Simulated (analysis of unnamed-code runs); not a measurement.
# Potential alignment for H_i in KBr, charge +1

An H interstitial, placed behind a Br atom, on its antibonding side in KBr (Fm3̄m), in a supercell of 54 atoms by LDA. The plot shows how the electrostatic potential at each atom differs from that in the perfect host once the defect carries the charge +1, beside the potential of a point charge in the host's dielectric, repeated with the cell.

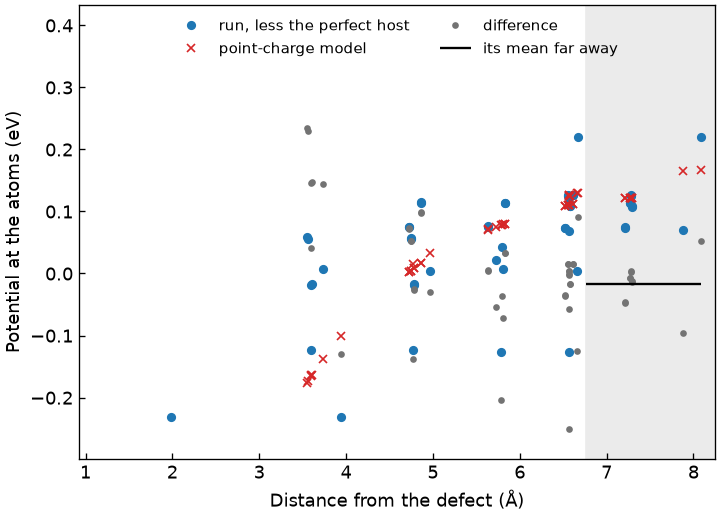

Near the defect the model needn't fit, since the charge is spread out and the atoms there have moved; far away the two should differ by a constant alone. The shaded range begins at 6.8 Å, the radius of the largest sphere that fits into the cell around the defect. Over the 10 atoms there the difference averages −0.017 eV, with a spread of 0.037 eV. The correction to the formation energy is the model's energy plus the charge times that shift: 0.37 + (+1) × (−0.02) = 0.35 eV. The marks of three atoms near the defect lie partly outside the plot.

Values given without a source come from calculations.

Wall times in the study that this comes from, which may hold more runs than are used here (relaxation of atoms, K27HBr27, 55 atoms, k-mesh 1×1×1, cutoff 420 eV), all on 4 threads of Arm Neoverse V1, shared host:

| level | charge | wall time |
| --- | --- | --- |
| LDA | -1 | 6.3 min |
| LDA | +1 | 5.3 min |
| LDA, spin-polarised | 0 | 15 min |
